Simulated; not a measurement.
# Ta on the Ca site in CaF₂: how the atoms around it move

Ta on the Ca site in CaF₂, a crystal with space group Fm3̄m: charge state +1, in a supercell of 81 atoms. The atoms were relaxed with PBEsol.

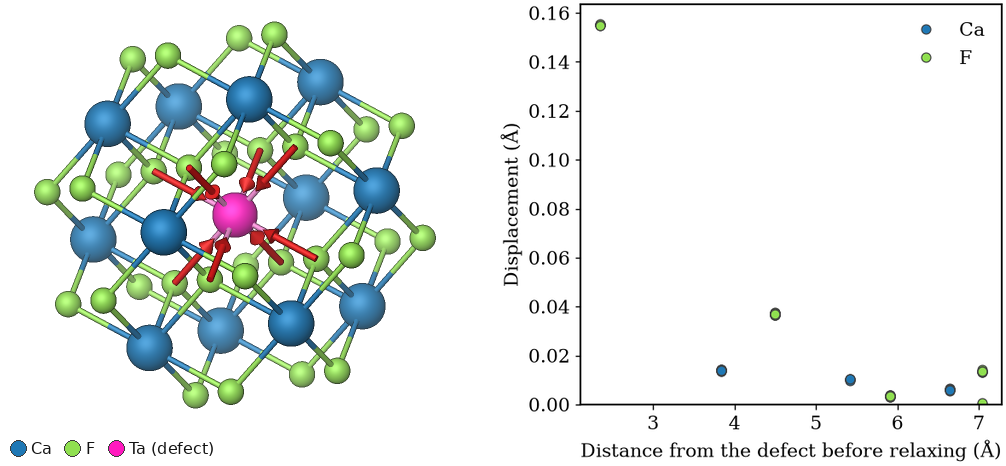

Left: the surroundings of the defect before relaxing, with arrows 10 times as long as the displacements. Right: how far each other atom moves.

The nearest neighbours of the Ta atom are eight F. Their distance from it shrinks from 2.35 to 2.19 Å on average. The largest displacement of another atom is 0.16 Å; beyond 5.7 Å, half the shortest distance between a defect and its periodic image, no atom moves by more than 0.02 Å.

The run (relaxation of atoms, PBEsol, Ca26TaF54, 81 atoms, charge +1, k-mesh 1×1×1, cutoff 420 eV) took 77 s on 8 threads of Arm Neoverse V2, shared host.
